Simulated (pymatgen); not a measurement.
# Which structure gives this powder pattern?

Rubidium, with a density of 1.61 g/cm³, gives this powder pattern with Co Kα radiation (1.7903 Å). What is its structure?

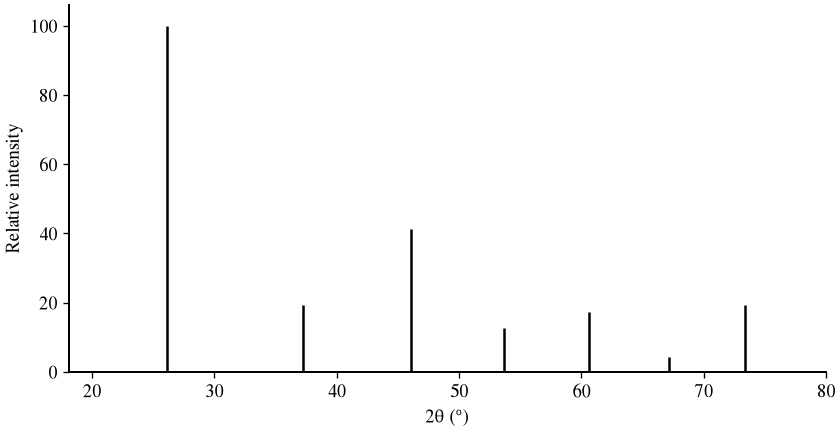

## Solution

1. With Co Kα radiation (1.7903 Å) the first seven lines stand at 2θ = 26.11°, 37.25°, 46.06°, 53.71°, 60.67°, 67.18° and 73.39°. Their sin² θ stand to each other as 2, 4, 6, 8, 10, 12 and 14, sums of three squares. Only even sums occur, and they can't be halved, since 7 isn't a sum of three squares, so the lattice is body-centred cubic, with a = 5.605 Å.
2. An atom weighs 85.5 g/mol. With the density of 1.61 g/cm³ the cell holds ρa³N_A/M = 2.00 of them, so two.
3. Two atoms a cell is one on each lattice point, so nothing is left to place.

Rubidium is body-centred cubic, space group Im3̄m, a = 5.605 Å. Each atom has eight neighbours at √3a/2 = 4.85 Å. (The pattern is a simulation.)

Measured cost: 2.9 s on 1 thread of Arm Neoverse N1, shared host (pymatgen, X-ray powder pattern, Rb).
